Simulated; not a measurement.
# Run report: CaHCl, single-point calculation

CaHCl (6 atoms in the cell), computed with DFT PBE, scalar-relativistic, plane waves, PAW, no spin polarisation.

The structure derives from an entry of the Crystallography Open Database. Figures and captions count atoms from 1; the log counts them from 0 in places.

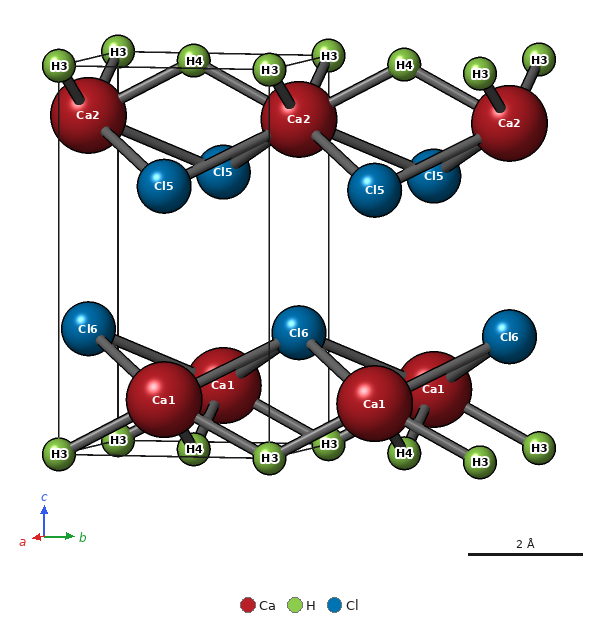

**Figure 1.** The structure (ball-and-stick view of the cell of the calculation, repeated 1 × 2 × 1, seen at an oblique angle; atoms are numbered from 1 in the order of the input).

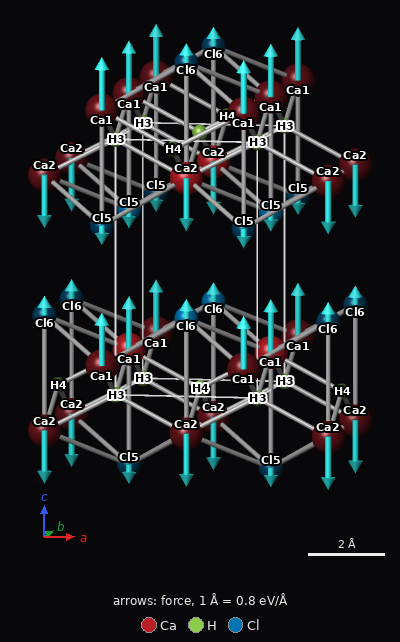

**Figure 2.** Forces on the atoms as teal arrows (ball-and-stick view of the cell of the calculation, seen slightly off an axis; neighbours outside the cell are drawn fainter; atoms are numbered from 1 in the order of the input). The largest act on Ca1, Ca2 (1.14 eV/Å); Cl5, Cl6 (0.42 eV/Å). The geometry is not a stationary point of this energy.

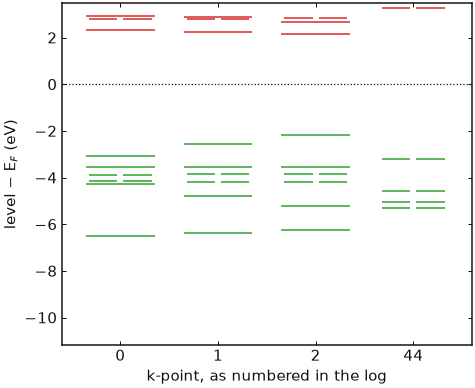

**Figure 3.** Kohn–Sham levels near the Fermi level (dotted) at the few k-points that the log prints; levels within 0.02 eV of each other stand side by side. Among these points the highest filled and lowest empty levels are 4.34 eV apart, which is the gap on the mesh.

The input and output of the run follow.

The input:
```yaml
crystal:
  lattice:
    - [3.851, 0.0, 0.0]
    - [0.0, 3.851, 0.0]
    - [0.0, 0.0, 6.861]
  atoms:
    - { symbol: Ca, position: [0.0, 0.5, 0.146] }
    - { symbol: Ca, position: [0.5, 0.0, 0.854] }
    - { symbol: H, position: [0.0, 0.0, 0.0] }
    - { symbol: H, position: [0.5, 0.5, 0.0] }
    - { symbol: Cl, position: [0.0, 0.5, 0.695] }
    - { symbol: Cl, position: [0.5, 0.0, 0.305] }
basis:
  ecutwfc: 420
  fft_grid_basis: typed
kpoints:
  mp_grid: { grid: [8, 8, 4] }
hamiltonian:
  xc: pbe
  pseudopotentials: { kind: paw }
scf:
  occupations: { method: gaussian, width: 0.05 }
  n_extra_bands: 6
output:
  forces: true
  stress: false
  eigenvalues: true
  bader: false
  write_density: false
  volumetric_format: npy
  band_densities:
    - { e_range: [-2.77, -2.16] }
    - { e_range: [2.16, 2.77] }
    - { e_range: [-6.5, -5.05] }
    - { e_range: [-5.05, -3.61] }
    - { e_range: [-6.51, -2.14] }
    - { e_range: [-16.4, -15.94] }
    - { e_range: [-22.28, -21.86] }
  dos:
    e_range: [-30, 8]
    de: 0.02
    method: { smearing: { sigma: 0.03, scheme: gaussian } }
    projected: { site_lists: { Ca: [Ca], Cl: [Cl], H: [H] } }
checkpoint:
  read: start.run
  write: ck
  compress: false
  write_wavefunctions: false
  write_every: 100000
```

Launch command:
```bash
dft run input.yaml --threads 2 --pin off --max-ram 4096MiB --backend cpu --events-out ev --progress --plain --runs-dir out
```

Output:
```
scf.n_extra_bands = 6 over 18 filled bands (N_el = 36.0): the run solves 24 bands
Engine: dft, aarch64-unknown-linux-gnu
Pseudopotentials: kind: paw
Pseudopotential: Ca, paw, valence charge 10, recommended cutoff 420 eV (normal), Ca.paw
Pseudopotential: H, paw, valence charge 1, recommended cutoff 420 eV (normal), H.paw
Pseudopotential: Cl, paw, valence charge 7, recommended cutoff 420 eV (normal), Cl.paw
Functional definition: PBE
  parameter kappa = 0.804
  parameter beta = 0.06672455060314922
  exchange = pbe_x(kappa = kappa, mu = beta*pi^2/3)
  correlation = pbe_c(beta = beta)
Crystal: 6 atoms, lattice volume = 101.750 Å³
Basis set: ecut = 420 eV, 1999 PW (Γ), exchange–correlation on 54×54×96 points (8 copies of the dense FFT grid, shifted against one another)
Bands: 24, of which v1, the nominal top of the filled ones, is band 18 counted from 1 (17 counted from 0)
Symmetry: 16 space group operations
Space group: P4/nmm (ITA 129), of the structure as read, at distance tolerance 4.7e-5 Å
k-points: 45 of 256
Non-local potential: Ca, projectors of the file, l = 0: 3, l = 1: 2, l = 2: 2
Non-local potential: H, projectors of the file, l = 0: 2, l = 1: 1
Non-local potential: Cl, projectors of the file, l = 0: 2, l = 1: 2, l = 2: 2
PAW form: soft (Blöchl's): semilocal exchange-correlation on the pseudo side does not see the compensation charge
PAW one-centre angular grid: Ca, 110 points (default); XC on 64 Gauss nodes
PAW one-centre angular grid: H, 110 points (default); XC on 64 Gauss nodes
PAW one-centre angular grid: Cl, 110 points (default); XC on 64 Gauss nodes
Initial density: read from a saved state, or passed on in memory by an earlier SCF of this step, an earlier step, the calling program or the single point that the run made first
Stability of the state it starts from, as read at its close in the unpolarized treatment: not read negative (Ritz values of 1 − χ₀K, real part plus size of imaginary part, from 1.0 to 1.7, by its mixing steps under the symmetry group of the SCF that read it)
Initial wavefunctions: pseudopotential atomic-orbital guess
Functional: x = pbe(κ = 0.804, μ = 0.2195149727645171), c = pbe(β = 0.06672455060314922)
iter 1 solved again at ethr=1.47e-6 eV; its pass at ethr=3.10e-3 eV (dr2=5.30e-4 eV) is discarded
SCF iter   1: F=—  HF=-5833.016396 eV  |F-HF|=—  |Δ(HF+E_count)|=         —  Δρ=1.04e-5  dr2=9.81e-8  ethr=1.47e-6  ⟨swp⟩=2.8  Hψ=8542  notcnv=0
eigensolver tolerance schedule: the retry pair's looser diagonalisation over-reported the residual by 5400.72 of it (diagonalisation noise at an unbounded share of the residual, at the tolerance the schedule requests for it); recorded, not acted on — ethr = c·dr2/N_el stays at c = 1.0e-1
preconditioner: auto → none  [insulator: Δε(μ)=4.341 eV  Ē_g=15.846 eV  σ=0.050 eV  W_gap=1.00  n_scr=16 (ndim 8)  ℏωp=20.8 eV  f_vac=0.010  D(μ)=0.00/eV (n_scr^D=0)  ε∞_Penn≈2.7]
SCF iter   2: F=—  HF=-5833.016395 eV  |F-HF|=—  |Δ(HF+E_count)|=   5.50e-7  Δρ=6.07e-6  dr2=3.12e-8  ethr=2.73e-10  ⟨swp⟩=8.5  Hψ=5304  notcnv=0
SCF iter   3: F=-5833.016395 eV  HF=-5833.016395 eV  |F-HF|=1.06e-8  |Δ(HF+E_count)|=   7.81e-9  Δρ=3.02e-6  dr2=3.98e-9  ethr=8.65e-11  ⟨swp⟩=2.0  Hψ=3359  notcnv=0
SCF 1 converged in 3 iterations: F = -5833.016395 eV  dr2 = 3.98e-9
  greatest PAW one-centre occupation: 0.995 electrons in one spin orbital (limit 2), on the Ca atom at site 1 (counted from 0), in its partial waves of l = 0
NSCF: frozen V_eff on 6 k-points
SCF converged after 3 iterations
Free energy (F): -5833.016395 eV
Harris-Foulkes:  -5833.016395 eV  (|F-HF|=1.06e-8)
Internal energy: -5833.016395 eV  (E = F + TS)
E sigma→0 (E₀):  -5833.016395 eV
Fermi energy:    6.998087 eV
--- Per-component energies (eV) ---
  E_band       = -310.640405
  E_kinetic    = 912.779048
  E_local      = -2056.978276  (includes V_loc(G=0)·N_el)
  E_nonlocal   = 187.011462
  E_hartree    = 693.191241
  E_xc         = -511.168563
  E_vxc        = -615.608364  (∫ρ·V_xc dr)
  E_paw        = -3036.460896  (= ΣΔE_a)
  E_vpaw       = -124.225282  (= ΣTr[D̂ρ^β])
  E_aug_tail   = -0.002450  (compensation charges beyond the density's cutoff)
  E_ewald      = -2021.387961
  E_smearing   = -0.000000  (= −TS)
  E_closure    = 0.000000  (closes the sum)
  Σ components = -5833.016395   (vs F -5833.016395, Δ=0.00e0)
--- Forces (eV/Å), atoms counted from 1 ---
  atom   1  Ca     0.00000000     0.00000000     1.14484243
  atom   2  Ca    -0.00000000     0.00000000    -1.14484243
  atom   3  H     -0.00000000     0.00000000     0.00000000
  atom   4  H      0.00000000     0.00000000    -0.00000000
  atom   5  Cl     0.00000000     0.00000000    -0.42469518
  atom   6  Cl    -0.00000000     0.00000000     0.42469518
  max |Σ_I F_I| component: 5.55e-17 eV/Å
--- Band table (eV; the first three rows and the last of 45) ---
  k-point 0: bands = ["-34.0223", "-33.9575", "-15.1979", "-15.0531", "-15.0531", "-15.0123", "-14.8937", "-14.8937", "-9.3737", "-9.0617", "0.5135", "2.7379", "2.8520", "2.8520", "3.1242", "3.1242", "3.4571", "3.9184", "9.3385", "9.7855", "9.7855", "9.9452", "10.5029", "10.6361"]
  k-point 1: bands = ["-34.0223", "-33.9575", "-15.1963", "-15.0529", "-15.0529", "-15.0153", "-14.8939", "-14.8939", "-9.3349", "-9.0963", "0.6160", "2.2040", "2.8259", "2.8259", "3.1503", "3.1503", "3.4607", "4.4473", "9.2494", "9.8131", "9.8131", "9.8982", "10.4694", "10.5132"]
  k-point 2: bands = ["-34.0222", "-33.9576", "-15.1946", "-15.0528", "-15.0528", "-15.0184", "-14.8940", "-14.8940", "-9.2776", "-9.1494", "0.7682", "1.7780", "2.8035", "2.8035", "3.1727", "3.1727", "3.4642", "4.8278", "9.1683", "9.6468", "9.8416", "9.8416", "10.5237", "10.9951"]
  k-point 44: bands = ["-33.9751", "-33.9751", "-15.2282", "-15.2282", "-15.0656", "-15.0656", "-14.9495", "-14.9495", "-8.9847", "-8.9847", "1.6868", "1.6868", "1.9608", "1.9608", "2.4438", "2.4438", "3.8126", "3.8126", "10.2527", "10.2527", "11.3569", "11.3569", "12.0369", "12.0369"]
--- Band densities, each state counted as filled ---
  window                                       electrons  max residual (eV)  cut levels
  e_range: [-2.77, -2.16]                       1.179688             2.2e-6           0
  e_range: [2.16, 2.77]                         2.335938             1.3e-4           0
  e_range: [-6.5, -5.05]                        3.945312             2.3e-6           0
  e_range: [-5.05, -3.61]                       8.054688             2.3e-6           0
  e_range: [-6.51, -2.14]                      16.000000             2.4e-6           0
  e_range: [-16.4, -15.94]                      4.000000             1.3e-6           0
  e_range: [-22.28, -21.86]                    12.000000             7.8e-7           0
```

Summary:

```tsv
quantity	value
outcome	converged
space group (tolerance 0.01 Å)	P4/nmm (129)
electrons treated	36
free energy	−5833.0164 eV
Fermi energy	6.998 eV
gap on the k-point mesh	4.34 eV
largest force (length of the vector)	1.145 eV/Å
hardware	2 threads of Arm Neoverse V2, 112 GiB of memory available, shared host
wall time	3.4 s (CPU time 6.5 s)
peak memory	0.39 GiB
```
